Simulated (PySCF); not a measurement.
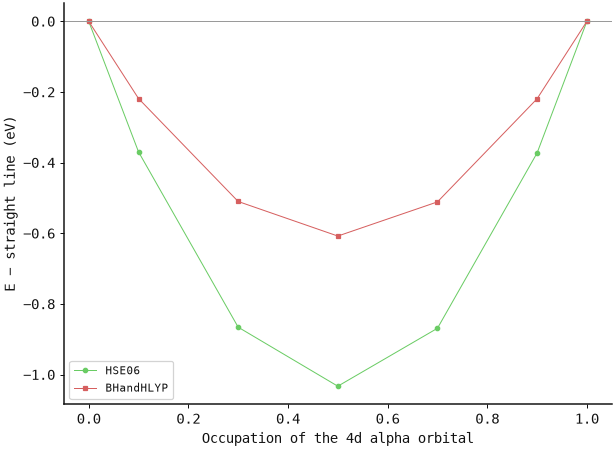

One 4d alpha orbital of Zr²⁺ ([Kr] 4d²) is emptied in steps. The plot gives the energy less the straight line between the integer ends. PySCF, jorge-DZP-DKH, spin-free X2C-1e, unrestricted single determinants, no spin-orbit coupling.

Question: What do the curves say about each method?

Answer: HSE06: convex (delocalisation error), largest departure −1.0 eV, removal energy 22.68 eV; BHandHLYP: convex (delocalisation error), largest departure −0.61 eV, removal energy 22.46 eV. The NIST semi-empirical removal energy is 23.17 eV. The exact energy is a straight line between whole electron numbers.

Of two timed runs behind this, the shorter took 6.2 s of wall time and the longer 10 s, on one thread of Intel Xeon Platinum 8259CL. The hosts were shared with other jobs.
